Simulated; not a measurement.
# GaH4C4I3N2: properties at the relaxed cell

The task, for GaH4C4I3N2: relax it again with other functionals.

Computed with an electronic-structure code (DFT PBE+D3(BJ), scalar-relativistic, plane waves, PAW, unless a step's input says otherwise).

## (1) The system as given

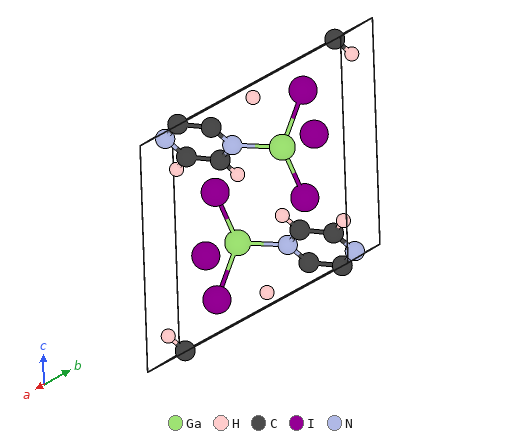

The starting structure, seen slightly off an axis (gallium green, hydrogen pink, carbon dark grey, iodine purple, nitrogen light blue).

As a file:

```cif
data_structure
_symmetry_space_group_name_H-M 'P-1'
_symmetry_Int_Tables_number 2
_cell_length_a 7.1877
_cell_length_b 9.3824
_cell_length_c 9.4322
_cell_angle_alpha 60.946
_cell_angle_beta 79.666
_cell_angle_gamma 88.316
_cell_volume 545.80
loop_
_atom_site_label
_atom_site_type_symbol
_atom_site_symmetry_multiplicity
_atom_site_Wyckoff_symbol
_atom_site_fract_x
_atom_site_fract_y
_atom_site_fract_z
_atom_site_occupancy
Ga1 Ga 2 i 0.13516 0.32488 0.34363 1
H1 H 2 i 0.36505 0.58454 0.35771 1
H2 H 2 i 0.41759 0.89165 0.19090 1
H3 H 2 i 0.05179 0.90119 0.89179 1
H4 H 2 i 0.98970 0.59658 0.06332 1
C1 C 2 i 0.29552 0.65660 0.25322 1
C2 C 2 i 0.32374 0.82613 0.15982 1
C3 C 2 i 0.12241 0.83171 0.99618 1
C4 C 2 i 0.08900 0.66278 0.08891 1
I1 I 2 i 0.34256 0.24686 0.14670 1
I2 I 2 i 0.23830 0.23900 0.61607 1
I3 I 2 i 0.78487 0.26979 0.36639 1
N1 N 2 i 0.17765 0.57634 0.21622 1
N2 N 2 i 0.23941 0.91412 0.03063 1
```

This cell was relaxed beforehand with the same method: volume 19.49 Å³/atom, gap on the mesh 2.18 eV.

## (2) The cell under PBEsol

Input file input.yaml:

```yaml
crystal:
  lattice:
    - [7.1876364516, -0.0358964569, -0.0035080806]
    - [0.3225787049, 9.3768237204, -0.0246082564]
    - [1.7186732049, 4.5453495365, 8.08409872]
  atoms:
    - { symbol: Ga, position: [0.135157934, 0.324877256, 0.343626879] }
    - { symbol: Ga, position: [0.864842066, 0.675122744, 0.656373121] }
    - { symbol: H, position: [0.3650480509, 0.5845366006, 0.3577054037] }
    - { symbol: H, position: [0.6349519491, 0.4154633994, 0.6422945963] }
    - { symbol: H, position: [0.4175905824, 0.8916531721, 0.1909014359] }
    - { symbol: H, position: [0.5824094176, 0.1083468279, 0.8090985641] }
    - { symbol: H, position: [0.0517909164, 0.9011919486, 0.8917861345] }
    - { symbol: H, position: [0.9482090836, 0.0988080514, 0.1082138655] }
    - { symbol: H, position: [-0.0103042326, 0.596576483, 0.0633238705] }
    - { symbol: H, position: [1.0103042326, 0.403423517, 0.9366761295] }
    - { symbol: C, position: [0.2955220976, 0.6566003338, 0.2532191562] }
    - { symbol: C, position: [0.7044779024, 0.3433996662, 0.7467808438] }
    - { symbol: C, position: [0.3237353375, 0.8261264247, 0.1598171442] }
    - { symbol: C, position: [0.6762646625, 0.1738735753, 0.8401828558] }
    - { symbol: C, position: [0.1224126398, 0.8317065422, 0.9961773164] }
    - { symbol: C, position: [0.8775873602, 0.1682934578, 0.0038226836] }
    - { symbol: C, position: [0.0890037081, 0.6627779212, 0.0889072646] }
    - { symbol: C, position: [0.9109962919, 0.3372220788, 0.9110927354] }
    - { symbol: I, position: [0.3425629692, 0.2468587401, 0.1466951313] }
    - { symbol: I, position: [0.6574370308, 0.7531412599, 0.8533048687] }
    - { symbol: I, position: [0.2383001376, 0.2389984742, 0.6160728688] }
    - { symbol: I, position: [0.7616998624, 0.7610015258, 0.3839271312] }
    - { symbol: I, position: [0.7848662901, 0.2697881344, 0.3663935741] }
    - { symbol: I, position: [0.2151337099, 0.7302118656, 0.6336064259] }
    - { symbol: "N", position: [0.1776515397, 0.5763397936, 0.2162240563] }
    - { symbol: "N", position: [0.8223484603, 0.4236602064, 0.7837759437] }
    - { symbol: "N", position: [0.239409594, 0.9141189679, 0.0306332724] }
    - { symbol: "N", position: [0.760590406, 0.0858810321, 0.9693667276] }
basis:
  ecutwfc: 420
kpoints:
  mp_grid: { grid: [4, 4, 4] }
hamiltonian:
  xc: pbesol
scf:
  occupations: { method: gaussian, width: 0.02 }
output:
  forces: true
  stress: true
  eigenvalues: true
relax:
  adjacent_minimum: "off"
  f_tol: 0.005
  max_steps: 50
  cell: { stress_tol: 0.05 }
```

Command:

```
$ dft run input.yaml --threads 8 --pin off --max-ram 22528MiB --backend cpu --events-out ev --progress --plain --runs-dir out
```

Standard output:

```text
Warning: RAYON_NUM_THREADS=8 ignored (pool sized by the plan → 8); use --threads N
Engine: dft, aarch64-unknown-linux-gnu
Pseudopotentials: kind: paw
Pseudopotential: Ga, paw, valence charge 13, recommended cutoff 420 eV (normal), Ga.paw
Pseudopotential: H, paw, valence charge 1, recommended cutoff 420 eV (normal), H.paw
Pseudopotential: C, paw, valence charge 4, recommended cutoff 420 eV (normal), C.paw
Pseudopotential: I, paw, valence charge 17, recommended cutoff 420 eV (normal), I.paw
Pseudopotential: N, paw, valence charge 5, recommended cutoff 420 eV (normal), N.paw
Functional definition: PBEsol
  exchange = pbesol_x
  correlation = pbesol_c
Crystal: 28 atoms, lattice volume = 545.796 Å³
Basis set: ecut = 420 eV, 10643 PW (Γ), exchange–correlation on 100×128×128 points (8 copies of the dense FFT grid, shifted against one another)
Bands: 122, of which v1, the nominal top of the filled ones, is band 94 counted from 1 (93 counted from 0)
Symmetry: 2 space group operations
Space group: P-1 (ITA 2), of the structure as read, at distance tolerance 8.2e-5 Å
k-points: 36 of 64
Non-local potential: Ga, projectors of the file, l = 0: 2, l = 1: 2, l = 2: 3, l = 3: 1
Non-local potential: H, projectors of the file, l = 0: 2, l = 1: 1
Non-local potential: C, projectors of the file, l = 0: 2, l = 1: 2, l = 2: 1
Non-local potential: I, projectors of the file, l = 0: 2, l = 1: 2, l = 2: 2, l = 3: 2
Non-local potential: N, projectors of the file, l = 0: 2, l = 1: 2, l = 2: 1
PAW form: soft (Blöchl's): semilocal exchange-correlation on the pseudo side does not see the compensation charge
PAW frozen core: Ga, regenerated for the run's functional, and the local potential with it (the file was generated under x = pbe(κ = 0.804, μ = 0.2195149727645171), c = pbe(β = 0.06672455060314922))
PAW frozen core: C, regenerated for the run's functional, and the local potential with it (the file was generated under x = pbe(κ = 0.804, μ = 0.2195149727645171), c = pbe(β = 0.06672455060314922))
PAW frozen core: I, regenerated for the run's functional, and the local potential with it (the file was generated under x = pbe(κ = 0.804, μ = 0.2195149727645171), c = pbe(β = 0.06672455060314922))
PAW frozen core: N, regenerated for the run's functional, and the local potential with it (the file was generated under x = pbe(κ = 0.804, μ = 0.2195149727645171), c = pbe(β = 0.06672455060314922))
PAW one-centre angular grid: Ga, 590 points (default); XC on 64 Gauss nodes
PAW one-centre angular grid: H, 110 points (default); XC on 64 Gauss nodes
PAW one-centre angular grid: C, 110 points (default); XC on 64 Gauss nodes
PAW one-centre angular grid: I, 590 points (default); XC on 64 Gauss nodes
PAW one-centre angular grid: N, 110 points (default); XC on 64 Gauss nodes
Initial density: superposition of atomic densities (neutral atoms: chi_scale 0, normalization atom), corrected by the library's trained network
Initial wavefunctions: pseudopotential atomic-orbital guess
Functional: x = pbesol(κ = 0.804, μ = 0.12345679012345678), c = pbesol(β = 0.046)
SCF iter   1: F=—  HF=-55696.377641 eV  |F-HF|=—  |Δ(HF+E_count)|=         —  Δρ=6.07e-3  dr2=2.44e-1  ethr=1.77e-3  ⟨swp⟩=6.8  Hψ=19511  notcnv=0  defer=408
preconditioner: auto → Resta (q_TF=auto, 2.284 Å⁻¹)  ε∞=2.8  [insulator: Δε(μ)=2.342 eV  Ē_g=13.149 eV  σ=0.020 eV  W_gap=1.00  n_scr=110 (ndim 8)  ℏωp=17.7 eV  f_vac=0.160  D(μ)=0.00/eV (n_scr^D=0)  ε∞_Penn≈2.8]
SCF iter   2: F=—  HF=-55696.329925 eV  |F-HF|=—  |Δ(HF+E_count)|=   4.77e-2  Δρ=2.68e-3  dr2=3.22e-2  ethr=1.30e-4  ⟨swp⟩=3.0  Hψ=7754  notcnv=0  defer=792
SCF iter   3: F=—  HF=-55696.326549 eV  |F-HF|=—  |Δ(HF+E_count)|=   3.38e-3  Δρ=1.22e-3  dr2=6.64e-3  ethr=1.71e-5  ⟨swp⟩=2.0  Hψ=6120  notcnv=0  defer=792
SCF iter   4: F=—  HF=-55696.327594 eV  |F-HF|=—  |Δ(HF+E_count)|=   1.05e-3  Δρ=6.09e-4  dr2=2.02e-3  ethr=3.53e-6  ⟨swp⟩=2.0  Hψ=5010  notcnv=0  defer=792
SCF iter   5: F=—  HF=-55696.327740 eV  |F-HF|=—  |Δ(HF+E_count)|=   1.46e-4  Δρ=1.40e-4  dr2=1.56e-4  ethr=1.07e-6  ⟨swp⟩=2.0  Hψ=5904  notcnv=0  defer=792
SCF iter   6: F=—  HF=-55696.327859 eV  |F-HF|=—  |Δ(HF+E_count)|=   1.19e-4  Δρ=4.48e-5  dr2=1.70e-5  ethr=8.28e-8  ⟨swp⟩=2.0  Hψ=5256  notcnv=0  defer=792
SCF iter   7: F=—  HF=-55696.327920 eV  |F-HF|=—  |Δ(HF+E_count)|=   6.13e-5  Δρ=1.52e-5  dr2=1.69e-6  ethr=9.04e-9  ⟨swp⟩=2.0  Hψ=5904  notcnv=0  defer=792
SCF iter   8: F=—  HF=-55696.327922 eV  |F-HF|=—  |Δ(HF+E_count)|=   2.07e-6  Δρ=6.56e-6  dr2=3.09e-7  ethr=8.97e-10  ⟨swp⟩=2.0  Hψ=5904  notcnv=0  defer=792
SCF iter   9: F=-55696.327923 eV  HF=-55696.327923 eV  |F-HF|=6.41e-8  |Δ(HF+E_count)|=   3.06e-7  Δρ=2.30e-6  dr2=4.06e-8  ethr=5.32e-11  ⟨swp⟩=15.4  Hψ=26826  notcnv=0
SCF 1 converged in 9 iterations: F = -55696.327923 eV  dr2 = 4.06e-8
relax step   1: F+E_penalty+E_count = -55696.32792261 eV  Δ(F+E_penalty+E_count) = +0.000e0 eV  max|allowed force component| = 2.829e-1 eV/Å  Δτ_max = 0.0000 Å  P = -0.319 GPa  Ω = 545.796 Å³  (9 SCF iters, dr2 threshold 1.00e-7 eV, accepted)
[... from here on, the SCF cycles and remarks between the steps are left out, and one step in 2 is shown ...]
relax step   2: F+E_penalty+E_count = -55696.34276436 eV  Δ(F+E_penalty+E_count) = -1.484e-2 eV  max|allowed force component| = 1.129e-1 eV/Å  Δτ_max = 0.0811 Å  P = +0.106 GPa  Ω = 560.503 Å³  energy of the carried Pulay correction = -1.693e-2 eV  (7 SCF iters, dr2 threshold 2.80e-6 eV, accepted)
relax step   4: F+E_penalty+E_count = -55696.33709373 eV  Δ(F+E_penalty+E_count) = +1.098e-2 eV  max|allowed force component| = 2.432e-1 eV/Å  Δτ_max = 0.0378 Å  P = +0.042 GPa  Ω = 558.962 Å³  energy of the carried Pulay correction = -1.518e-2 eV  (7 SCF iters, dr2 threshold 1.59e-7 eV, rejected (line search))
relax step   6: F+E_penalty+E_count = -55696.34955621 eV  Δ(F+E_penalty+E_count) = -4.340e-4 eV  max|allowed force component| = 2.565e-2 eV/Å  Δτ_max = 0.0246 Å  P = -0.000 GPa  Ω = 561.188 Å³  energy of the carried Pulay correction = -1.771e-2 eV  (8 SCF iters, dr2 threshold 2.46e-8 eV, accepted)
relax step   8: F+E_penalty+E_count = -55696.34963462 eV  Δ(F+E_penalty+E_count) = +3.317e-4 eV  max|allowed force component| = 1.783e-2 eV/Å  Δτ_max = 0.0446 Å  P = +0.001 GPa  Ω = 562.253 Å³  energy of the carried Pulay correction = -1.892e-2 eV  (9 SCF iters, dr2 threshold 4.79e-8 eV, accepted)
relax step  10: F+E_penalty+E_count = -55696.34920951 eV  Δ(F+E_penalty+E_count) = +9.668e-5 eV  max|allowed force component| = 1.274e-2 eV/Å  Δτ_max = 0.0072 Å  P = +0.001 GPa  Ω = 562.902 Å³  energy of the carried Pulay correction = -1.965e-2 eV  (6 SCF iters, dr2 threshold 3.20e-8 eV, accepted)
relax step  12: F+E_penalty+E_count = -55696.34867457 eV  Δ(F+E_penalty+E_count) = +1.906e-4 eV  max|allowed force component| = 7.739e-3 eV/Å  Δτ_max = 0.0104 Å  P = -0.003 GPa  Ω = 563.502 Å³  energy of the carried Pulay correction = -2.033e-2 eV  (8 SCF iters, dr2 threshold 2.57e-9 eV, accepted)
relax step  14: F+E_penalty+E_count = -55696.34867903 eV  Δ(F+E_penalty+E_count) = -7.615e-5 eV  max|allowed force component| = 6.474e-3 eV/Å  Δτ_max = 0.0086 Å  P = -0.003 GPa  Ω = 563.547 Å³  energy of the carried Pulay correction = -2.038e-2 eV  (8 SCF iters, dr2 threshold 5.15e-9 eV, accepted)
relax step  16: F+E_penalty+E_count = -55696.37253442 eV  Δ(F+E_penalty+E_count) = -2.375e-2 eV  max|allowed force component| = 3.547e-3 eV/Å  Δτ_max = 0.0000 Å  P = +0.049 GPa  Ω = 563.466 Å³  stress off target by 8.32e-2 GPa  SCF on the basis re-selected at this cell (its energy is not comparable with the rows above)  (9 SCF iters)
relax step  18: F+E_penalty+E_count = -55696.36213210 eV  Δ(F+E_penalty+E_count) = +6.257e-3 eV  max|allowed force component| = 2.780e-2 eV/Å  Δτ_max = 0.0621 Å  P = -0.019 GPa  Ω = 572.144 Å³  energy of the carried Pulay correction = -1.047e-2 eV  (9 SCF iters, dr2 threshold 7.44e-9 eV, rejected (line search))
relax step  20: F+E_penalty+E_count = -55696.36408793 eV  Δ(F+E_penalty+E_count) = +8.764e-4 eV  max|allowed force component| = 5.001e-3 eV/Å  Δτ_max = 0.0173 Å  P = -0.010 GPa  Ω = 571.875 Å³  energy of the carried Pulay correction = -1.018e-2 eV  (9 SCF iters, dr2 threshold 2.58e-9 eV, accepted)
relax step  22: F+E_penalty+E_count = -55696.37496936 eV  Δ(F+E_penalty+E_count) = -1.076e-2 eV  max|allowed force component| = 2.920e-3 eV/Å  Δτ_max = 0.0000 Å  P = +0.007 GPa  Ω = 571.820 Å³  stress off target by 2.61e-2 GPa  SCF on the basis re-selected at this cell (its energy is not comparable with the rows above)  (8 SCF iters)
[... 1 line left out ...]
SCF converged after 8 iterations
Free energy (F): -55696.374969 eV
Harris-Foulkes:  -55696.374969 eV  (|F-HF|=1.16e-10)
Internal energy: -55696.374969 eV  (E = F + TS)
E sigma→0 (E₀):  -55696.374969 eV
Fermi energy:    2.997195 eV
--- Per-component energies (eV) ---
  E_band       = -3209.940467
  E_kinetic    = 2710.924265
  E_local      = -23531.886240  (includes V_loc(G=0)·N_el)
  E_nonlocal   = 743.475321
  E_hartree    = 11038.037436
  E_xc         = -1574.286649
  E_vxc        = -1735.231640  (∫ρ·V_xc dr)
  E_paw        = -33583.182029  (= ΣΔE_a)
  E_vpaw       = -3473.287397  (= ΣTr[D̂ρ^β])
  E_aug_tail   = -0.010171  (compensation charges beyond the density's cutoff)
  E_ewald      = -11503.926909
  E_core_change = 4.480007  (= ΣΔE_core)
  E_smearing   = -0.000000  (= −TS)
  E_closure    = 0.000000  (closes the sum)
  Σ components = -55696.374969   (vs F -55696.374969, Δ=0.00e0)
--- Forces (eV/Å), atoms counted from 1 ---
  atom   1  Ga     0.00116298     0.00192600    -0.00097219
  atom   2  Ga    -0.00116298    -0.00192600     0.00097219
  atom   3  H     -0.00051140     0.00017300    -0.00101271
  atom   4  H      0.00051140    -0.00017300     0.00101271
  atom   5  H     -0.00168272     0.00040961     0.00024197
  atom   6  H      0.00168272    -0.00040961    -0.00024197
  atom   7  H      0.00052224     0.00088583     0.00068265
  atom   8  H     -0.00052224    -0.00088583    -0.00068265
  atom   9  H      0.00105331     0.00103638    -0.00021952
  atom  10  H     -0.00105331    -0.00103638     0.00021952
  atom  11  C     -0.00020602    -0.00057565    -0.00025403
  atom  12  C      0.00020602     0.00057565     0.00025403
  atom  13  C      0.00291971    -0.00115774     0.00021823
  atom  14  C     -0.00291971     0.00115774    -0.00021823
  atom  15  C      0.00092513    -0.00020665    -0.00120557
  atom  16  C     -0.00092513     0.00020665     0.00120557
  atom  17  C      0.00067965    -0.00100660     0.00097363
  atom  18  C     -0.00067965     0.00100660    -0.00097363
  atom  19  I     -0.00074404     0.00000513     0.00133977
  atom  20  I      0.00074404    -0.00000513    -0.00133977
  atom  21  I      0.00100683    -0.00079418    -0.00047739
  atom  22  I     -0.00100683     0.00079418     0.00047739
  atom  23  I     -0.00143792    -0.00095746     0.00018962
  atom  24  I      0.00143792     0.00095746    -0.00018962
  atom  25  N     -0.00044222     0.00085773     0.00037740
  atom  26  N      0.00044222    -0.00085773    -0.00037740
  atom  27  N     -0.00257950    -0.00159059    -0.00004305
  atom  28  N      0.00257950     0.00159059     0.00004305
  max |Σ_I F_I| component: 0.00e0 eV/Å
--- Stress (GPa, compression-positive) ---
        0.003968      -0.008481      -0.000099
       -0.008484       0.022861      -0.000320
       -0.000096      -0.000317      -0.005097
  P = ⅓ Tr σ = 0.0072 GPa (0.072 kbar)
--- Band table (eV; the first three rows and the last of 36) ---
[... 4 lines left out ...]
--- Relaxed structure (20 steps of the walk, 18 accepted, 2 SCFs on fresh bases) ---
  F+E_penalty+E_count = -55696.37496936 eV   max|allowed force component| = 2.920e-3 eV/Å   (the final SCF, on the basis selected at the relaxed cell)
  cell:  # Å, volume = 571.8200 Å³
    - [7.24596896108412, -0.06584031555439461, 0.0046657651465667]
    - [0.28750672325386745, 9.655891693307009, -0.0073915286634262285]
    - [1.7236374936097045, 4.689090027210458, 8.168000797424124]
  atoms:
    - { symbol: Ga, position: [0.12444549460345641, 0.33822032015225884, 0.3390429316475625] }
    - { symbol: Ga, position: [0.8755545053965432, 0.6617796798477413, 0.6609570683524372] }
    - { symbol: H, position: [0.3696854822611291, 0.5797677939586428, 0.35288813021771726] }
    - { symbol: H, position: [0.6303145177388705, 0.42023220604135725, 0.6471118697822826] }
    - { symbol: H, position: [0.44420936164577096, 0.8788960525922463, 0.18090401329614994] }
    - { symbol: H, position: [0.5557906383542286, 0.1211039474077541, 0.8190959867038498] }
    - { symbol: H, position: [0.07478451700678146, 0.9029306182326158, 0.8837487683515713] }
    - { symbol: H, position: [0.9252154829932182, 0.09706938176738403, 0.1162512316484285] }
    - { symbol: H, position: [-0.005495761825561421, 0.606512314574435, 0.05783094748259318] }
    - { symbol: H, position: [1.005495761825561, 0.3934876854255649, 0.9421690525174062] }
    - { symbol: C, position: [0.30454108418456144, 0.6536307436948195, 0.24695219044248926] }
    - { symbol: C, position: [0.695458915815439, 0.34636925630518045, 0.7530478095575106] }
    - { symbol: C, position: [0.34362754881452034, 0.8182979113285132, 0.15182277357917143] }
    - { symbol: C, position: [0.6563724511854796, 0.18170208867148624, 0.8481772264208285] }
    - { symbol: C, position: [0.14172344770886142, 0.8317692035731984, 0.9893354866845478] }
    - { symbol: C, position: [0.8582765522911384, 0.16823079642680183, 0.01066451331545183] }
    - { symbol: C, position: [0.0983317072003684, 0.6677535579608405, 0.08323166801816323] }
    - { symbol: C, position: [0.9016682927996309, 0.33224644203915915, 0.9167683319818368] }
    - { symbol: I, position: [0.3232516721389657, 0.24681535160821338, 0.15968839598899356] }
    - { symbol: I, position: [0.6767483278610342, 0.7531846483917868, 0.8403116040110066] }
    - { symbol: I, position: [0.2218297795516683, 0.24864531843755877, 0.6096877631233801] }
    - { symbol: I, position: [0.7781702204483317, 0.7513546815624413, 0.3903122368766195] }
    - { symbol: I, position: [0.7780009161886294, 0.29709750004903035, 0.35449150832346443] }
    - { symbol: I, position: [0.22199908381137062, 0.7029024999509697, 0.6455084916765356] }
    - { symbol: N, position: [0.18202593238931514, 0.5799544359846416, 0.21070790025168687] }
    - { symbol: N, position: [0.8179740676106846, 0.42004556401535853, 0.7892920997483129] }
    - { symbol: N, position: [0.2641597820151065, 0.9074976396340801, 0.02254950598323162] }
    - { symbol: N, position: [0.7358402179848935, 0.0925023603659198, 0.9774504940167683] }
```

Wall time 12 min (8 threads of Arm Neoverse V2, shared host); peak memory 4.1 GiB.

The steps of the relaxation:

```csv
step,E - E(step 1) (eV/cell),largest force component (eV/Å),pressure (GPa),volume (Å³)
1,0.0000,0.2829,-0.32,545.80
2,-0.0148,0.1129,0.11,560.50
3,-0.0202,0.0504,0.00,560.85
4,-0.0092,0.2432,0.04,558.96
5,-0.0212,0.0198,-0.02,560.96
6,-0.0216,0.0256,0.00,561.19
7,-0.0220,0.0277,0.01,561.53
8,-0.0217,0.0178,0.00,562.25
9,-0.0214,0.0226,0.00,562.72
10,-0.0213,0.0127,0.00,562.90
11,-0.0209,0.0064,0.00,563.29
12,-0.0208,0.0077,0.00,563.50
13,-0.0207,0.0091,0.00,563.60
14,-0.0208,0.0065,0.00,563.55
15,-0.0209,0.0024,0.00,563.47
16,-0.0446,0.0035,0.05,563.47
17,-0.0405,0.0109,0.01,567.97
18,-0.0342,0.0278,-0.02,572.14
19,-0.0370,0.0064,-0.01,571.13
20,-0.0362,0.0050,-0.01,571.87
21,-0.0363,0.0026,0.00,571.82
22,-0.0470,0.0029,0.01,571.82
```

Step 1 is the start. Steps 16, 22 each repeat the geometry before them on a plane-wave basis chosen anew, so the energy can jump there without any move. Steps 4, 18 were tried and not accepted.

|  | before | after | change |
| --- | --- | --- | --- |
| a (Å) | 7.188 | 7.246 | +0.8 % |
| b (Å) | 9.382 | 9.660 | +3.0 % |
| c (Å) | 9.432 | 9.575 | +1.5 % |
| α (°) | 60.95 | 60.38 | -0.9 % |
| β (°) | 79.67 | 79.86 | +0.2 % |
| γ (°) | 88.32 | 88.82 | +0.6 % |
| volume (Å³/atom) | 19.49 | 20.42 | +4.8 % |
| shortest distance (Å) | 1.089 | 1.095 | +0.6 % |
| space group (0.01 Å) | P-1 | P-1 | same |

Forces and stress were held to the start's 2 operations: a distortion of lower symmetry was not tested.

[end of part 1 of 4]
